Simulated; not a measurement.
**BeSiH (quartet): inputs that go wrong at distance Si1–H3 = 1.656 Å**

3 inputs are run for BeSiH (quartet) as typed; the log has to tell whether the result can be used and what must change.

The runs use an electronic-structure code, Gaussian basis; the settings change from run to run.

17 further runs of the same task are left out: 13 that didn't finish, 4 set aside as unsound or not needed. Runs told in other sessions of the task aren't counted.

## (1) The system

The geometry derives from a PBE0/def2-TZVP stationary point (not a proven minimum). One bond is set to the value named and the two fragments are kept rigid.

3 atoms, charge 0, spin multiplicity 4.

Atoms are counted from 1 here; the program's logs count them from 0.

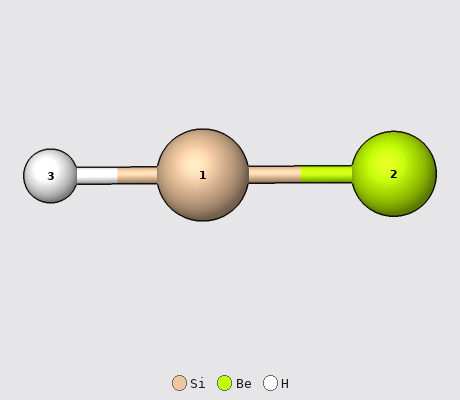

The structure; silicon light orange, beryllium green, hydrogen white; atoms are numbered from 1 in the order of the file.

Geometry (Å):

```
Si    0.0000    0.0000    0.1411
Be    0.0000    0.0000   -1.9381
H     0.0000    0.0000    1.7971
```

## (2) Attempt 1

Input file in.yaml:

```yaml
crystal:
  periodic: [false, false, false]
  atoms:
    - {symbol: Si, position_ang: [0.000000, 0.000000, 0.141067]}
    - {symbol: Be, position_ang: [0.000000, 0.000000, -1.938133]}
    - {symbol: H, position_ang: [0.000000, 0.000000, 1.797067]}
basis:
  gaussian: {orbitals: def2-SVP}
magnetization: {spin_polarized: false, initial_magnetization: 3}
correlation: {active_space: {ras: {orbitals: [2, 3, 21], electrons: 8, max_holes: 2, max_particles: 2}, fixed_orbitals: true}}
```

On the command line:

```
dft run in.yaml --threads 1 --pin off --events-out ev --progress --plain --max-ram 2393MiB
```

What it wrote:

```text
Functional definition: HF
  name "HF"
  cite "Fock, Z. Phys. 61, 126 (1930) doi:10.1007/BF01340294"
  parent pbe
  exchange = exact_x
  correlation = 0
347 factors; integrals over basis functions are off by at most 1.4e-3 eV
mean field evaluation 1: about -8268.7132 eV, gradient 6.8e0 eV
mean field evaluation 2: about -8268.7536 eV, gradient 6.9e0 eV
mean field evaluation 4: about -8269.8504 eV, gradient 1.4e0 eV
mean field evaluation 8: about -8269.9167 eV, gradient 1.3e-1 eV
mean field -8269.91704923 eV, -303.9138460079 hartree, gradient 8.9e-7 eV, S^2 3.750000; 0 other end points of the search recorded, 0 dependent functions left out
reference -8269.91704923 eV, -303.9138460079 hartree; 11, 8 occupied and 21, 24 virtual orbitals, 347 factors
Error: 8 electrons in 26 orbitals form no window around the highest filled level of the reference
```

Run time: 0.15 s. Hardware: 1 thread of Arm Neoverse V1, shared host.

Diagnosis: The run stopped with an error. The electron count of the restricted space is wrong. Cure: count the correlated electrons again.

## (3) Attempt 2

Input file in.yaml:

```yaml
crystal:
  periodic: [false, false, false]
  atoms:
    - {symbol: Si, position_ang: [0.000000, 0.000000, 0.141067]}
    - {symbol: Be, position_ang: [0.000000, 0.000000, -1.938133]}
    - {symbol: H, position_ang: [0.000000, 0.000000, 1.797067]}
basis:
  gaussian: {orbitals: 6-31G}
magnetization: {spin_polarized: false, initial_magnetization: 3}
correlation: {method: fic_mrcisd_q, electrons: outside_noble_gas, active_space: {window: {electrons: 5, orbitals: 5}, places: [1, 2]}}
```

The command is unchanged.

What it wrote:

```text
Error: invalid value for `correlation.active_space`: name one of window, places and ras
```

Run time: 0.03 s. Hardware: 1 thread of Arm Neoverse V1, shared host.

**Diagnosis.** The run was refused. The active space is defined twice. Cure: keep one definition.

## (4) Attempt 3

Input file in.yaml:

```yaml
crystal:
  periodic: [false, false, false]
  atoms:
    - {symbol: Si, position_ang: [0.000000, 0.000000, 0.141067]}
    - {symbol: Be, position_ang: [0.000000, 0.000000, -1.938133]}
    - {symbol: H, position_ang: [0.000000, 0.000000, 1.797067]}
basis:
  gaussian: {orbitals: 6-31G}
magnetization: {spin_polarized: false, initial_magnetization: 3}
correlation: {method: ccsd(t), electrons: all}
output: {forces: true}
```

Launched as before.

What it wrote:

```text
Error: YAML parse error: error: line 10 column 23: unknown variant `ccsd(t)`, expected one of mp2, rpa, ccsd, ccsd_t, bccd, bccd_t, ccsdt, ccsdt_q, ccsdt_q_b, ccsdtq, fci, sc_nevpt2, fic_nevpt4_sd, fic_mrcisd_q, fic_mrcisd_q_relaxed
  --> <input>:10:23
   |
 8 |   gaussian: {orbitals: 6-31G}
 9 | magnetization: {spin_polarized: false, initial_magnetization: 3}
10 | correlation: {method: ccsd(t), electrons: all}
   |                       ^ unknown variant `ccsd(t)`, expected one of mp2, rpa, ccsd, ccsd_t, bccd, bccd_t, ccsdt, ccsdt_q, ccsdt_q_b, ccsdtq, fci, sc_nevpt2, fic_nevpt4_sd, fic_mrcisd_q, fic_mrcisd_q_relaxed
11 | output: {forces: true}
   |
```

Run time: 0.03 s. Hardware: 1 thread of Arm Neoverse V1, shared host.

**Diagnosis.** The run was refused. The method's name isn't one that the program knows. Fix: name one from the list in the message.

## (5) How the runs ended

| attempt | level | ended | cause | time |
| --- | --- | --- | --- | --- |
| 1 | CISD/def2-SVP | stopped by an error | the electron count of the restricted space is wrong | 0.15 s |
| 2 | MRCISD+Q(5,5)/6-31G | refused | the active space is defined twice | 0.03 s |
| 3 | 'ccsd(t)'/6-31G | refused | the method's name isn't one that the program knows | 0.03 s |

1 stopped by an error, 2 refused.
